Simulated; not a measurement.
# The band structure of CsSnBr₃

CsSnBr₃, cubic, space group Pm3̄m (No. 221); a = 5.839 Å. The bands below were computed with PBE (a plane-wave cutoff of 420 eV and 4 × 4 × 4 k-points). Dots are the computed points. Zero is the top of the valence band.

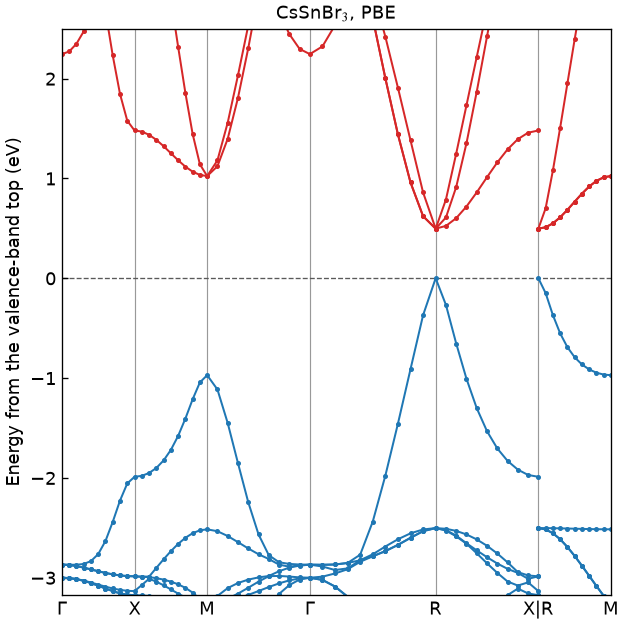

**Where on the path is the highest filled state?** At R.

**Where is the bottom of the conduction band?** At R.

**Is the gap on this path direct, and how large is it?** Direct, 0.50 eV.

The run leaves out spin–orbit coupling, which for Sn splits and shifts bands noticeably.

Measured cost: 3.7 s on 1 × NVIDIA H100 80GB HBM3 (shared by up to 6 runs) with 3 threads of AMD EPYC 7R13 (Zen 3), shared host (SCF and bands, PBE, CsSnBr3, 5 atoms, k-mesh 4×4×4, cutoff 420 eV).
